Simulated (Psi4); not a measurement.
**BHLYP/aug-cc-pVDZ run of COF2 (SMILES O=C(F)F)**

What is the vertical singlet–triplet gap of COF2 at BHLYP/aug-cc-pVDZ? 

The calculation is run with Psi4 1.11.

2 further runs of the same task are left out: 2 that didn't finish.

**Measured values to compare with.**

From NIST CCCBDB, for the gas: dipole moment 0.95 D.

How close the calculation comes is told below.

### Step 1. Starting point

COF2: 4 atoms, total charge 0, spin state singlet. As SMILES, `O=C(F)F`. The coordinates come from a PBE0-D4/def2-TZVP relaxation.

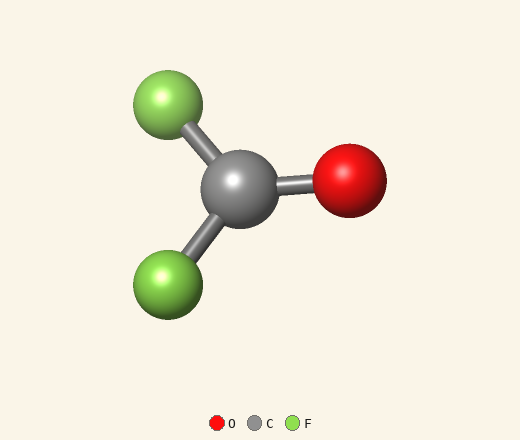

Viewed from a chosen angle; oxygen red, carbon grey, fluorine green.

### Step 2. A single-point energy at BHLYP/aug-cc-pVDZ

File cf2o.inp:

```
memory 2200 mb

molecule {
  0 1
  O     -1.242660    -0.157400     0.153910
  C     -0.091830    -0.011630     0.011370
  F      0.845490    -0.826670     0.424670
  F      0.488990     0.995700    -0.589960
  symmetry c1
}

set basis aug-cc-pVDZ
set puream true
set e_convergence 1e-09
set d_convergence 1e-08
set scf_type pk
set dft_radial_points 99
set dft_spherical_points 590

energy_value, wavefunction = energy("bhhlyp", return_wfn=True)
oeprop(wavefunction, "LOWDIN_CHARGES", "QUADRUPOLE", "DIPOLE", title="BHHLYP")
```

The run is started by

```bash
$ psi4 cf2o.inp cf2o.out -n 1
```

cf2o.out, shortened:

```text
[...]
  Running in c1 symmetry.
[...]
  Nuclear repulsion =  120.136422940772235
[...]
  Multiplicity = 1
[...]
  Nalpha       = 16
  Nbeta        = 16
[...]
    Number of basis functions: 92
[...]
   @RKS iter   1:  -312.78212225413426   -2.65689e-01   6.96675e-03 DIIS/ADIIS
[...]
   @RKS iter  11:  -312.92713413624034   -1.02318e-12   3.04394e-09 DIIS
[...]
    Orbital Energies [Eh]
    ---------------------
    Doubly Occupied:
       1A    -25.417665     2A    -25.417653     3A    -19.761178
       4A    -10.886934     5A     -1.524002     6A     -1.449273
       7A     -1.276663     8A     -0.817074     9A     -0.738798
      10A     -0.688130    11A     -0.665008    12A     -0.591758
      13A     -0.582371    14A     -0.571222    15A     -0.486742
      16A     -0.450820
[...]
  @RKS Final Energy:  -312.92713413624034
   => Energetics <=
    Nuclear Repulsion Energy =            120.1364229407722348
    One-Electron Energy =                -670.4921040419576457
    Two-Electron Energy =                 255.4714951052960998
    DFT Exchange-Correlation Energy =     -18.0429481403510970
    Empirical Dispersion Energy =           0.0000000000000000
    VV10 Nonlocal Energy =                  0.0000000000000000
    Total Energy =                       -312.9271341362403973
[...]
 Multipole Moments:
 ------------------------------------------------------------------------------------
     Multipole            Electronic (a.u.)      Nuclear  (a.u.)        Total (a.u.)
 ------------------------------------------------------------------------------------
 L = 1.  Multiply by 2.5417464519 to convert [e a0] to [Debye]
 Dipole X            :          1.5679419           -1.1401014            0.4278406
 Dipole Y            :          0.1986092           -0.1444089            0.0542003
 Dipole Z            :         -0.1942059            0.1412094           -0.0529965
 Magnitude           :                                                    0.4345041
 L = 2.  Multiply by 1.3450342976 to convert [e a0^2] to [Debye ang]
 Quadrupole XX       :        -92.0982992           74.7397707          -17.3585285
 Quadrupole XY       :          1.0791846           -1.2320205           -0.1528358
[...]
```

Run time: 20 s. Hardware: 1 thread of Intel Xeon at 2.50GHz (Skylake/Cascade Lake), shared host; peak memory 0.94 GiB.

### Step 3. The triplet: energy and forces at UBHLYP/aug-cc-pVDZ

File cf2o.xyz:

```xyz
4
CF2O
O     -1.242660    -0.157400     0.153910
C     -0.091830    -0.011630     0.011370
F      0.845490    -0.826670     0.424670
F      0.488990     0.995700    -0.589960
```

File run_ase.py:

```python
import numpy as np
from ase.calculators.psi4 import Psi4
from ase.io import read

atoms = read('cf2o.xyz')
calc = Psi4(atoms=atoms, method='bhhlyp', basis='aug-cc-pVDZ', memory='2200MB', num_threads=1, charge=0, multiplicity=3, label='cf2o', reference='uks')
calc.psi4.set_options({'puream': True, 'e_convergence': 1e-09, 'd_convergence': 1e-08, 'scf_type': 'pk', 'dft_radial_points': 99, 'dft_spherical_points': 590, 'maxiter': 100})
atoms.calc = calc

forces = atoms.get_forces()
print(f'energy: {atoms.get_potential_energy():.6f} eV')
print('forces / eV A^-1')
print(np.round(forces, 5))
```

The run is started by

```bash
$ python run_ase.py
```

cf2o.dat, shortened:

```text
[...]
  Running in c1 symmetry.
[...]
  Nuclear repulsion =  120.136422940772235
[...]
  Multiplicity = 3
[...]
  Nalpha       = 17
  Nbeta        = 15
[...]
    Number of basis functions: 92
[...]
   @UKS iter   1:  -312.60661232427481   -9.01792e-02   3.98538e-03 DIIS/ADIIS
[...]
   @UKS iter  13:  -312.69136816375641   -3.06954e-12   7.46047e-09 DIIS
[...]
   @S^2 Observed:                2.008492095E+00
[...]
  @UKS Final Energy:  -312.69136816375641
   => Energetics <=
    Nuclear Repulsion Energy =            120.1364229407722348
    One-Electron Energy =                -670.5753027323327160
    Two-Electron Energy =                 255.8216780395697469
    DFT Exchange-Correlation Energy =     -18.0741664117657272
    Empirical Dispersion Energy =           0.0000000000000000
    VV10 Nonlocal Energy =                  0.0000000000000000
    Total Energy =                       -312.6913681637564082
[...]
 Multipole Moments:
 ------------------------------------------------------------------------------------
     Multipole            Electronic (a.u.)      Nuclear  (a.u.)        Total (a.u.)
 ------------------------------------------------------------------------------------
 L = 1.  Multiply by 2.5417464519 to convert [e a0] to [Debye]
 Dipole X            :          0.8453231           -1.1401014           -0.2947782
 Dipole Y            :          0.1070781           -0.1444089           -0.0373308
 Dipole Z            :         -0.1047021            0.1412094            0.0365073
 Magnitude           :                                                    0.2993669
[...]
  -Total Gradient:
     Atom            X                  Y                   Z
    ------   -----------------  -----------------  -----------------
       1        0.275927877242     0.034950357788    -0.034176196274
       2       -0.289045014040    -0.036608721048     0.035799453781
       3        0.000229572738     0.033190242687    -0.018829186439
       4        0.012888310017    -0.031531792717     0.017205841089
[...]
```

On the terminal:

```text
energy: -8508.765526 eV
forces / eV A^-1
[[-1.418878e+01 -1.797220e+00  1.757410e+00]
 [ 1.486329e+01  1.882500e+00 -1.840880e+00]
 [-1.181000e-02 -1.706710e+00  9.682400e-01]
 [-6.627400e-01  1.621430e+00 -8.847600e-01]]
```

It took 54 s on 1 thread of Intel Xeon at 2.50GHz (Skylake/Cascade Lake), shared host; peak memory 0.97 GiB.

### Step 4. Outcome

Level: BHLYP/aug-cc-pVDZ.

```
                                        quantity          value
                           singlet: total energy  -312.92713 Eh
                          singlet: dipole moment         1.10 D
                            singlet: HOMO energy      -12.27 eV
                            singlet: LUMO energy        0.40 eV
                          singlet: HOMO–LUMO gap       12.67 eV
                           triplet: total energy  -312.69137 Eh
                          triplet: dipole moment         0.76 D
     triplet: HOMO energy (highest over α and β)       -5.34 eV
                                   triplet: ⟨S²⟩          2.008
               triplet: largest force on an atom    15.095 eV/Å
vertical energy of the triplet above the singlet       6.416 eV
```

In words: At this shape the triplet lies 6.42 eV (148 kcal/mol) above the singlet. At BHLYP/aug-cc-pVDZ: The measured dipole moment is 0.95 D (NIST CCCBDB); the computed value is 0.15 D (16 %) too high.
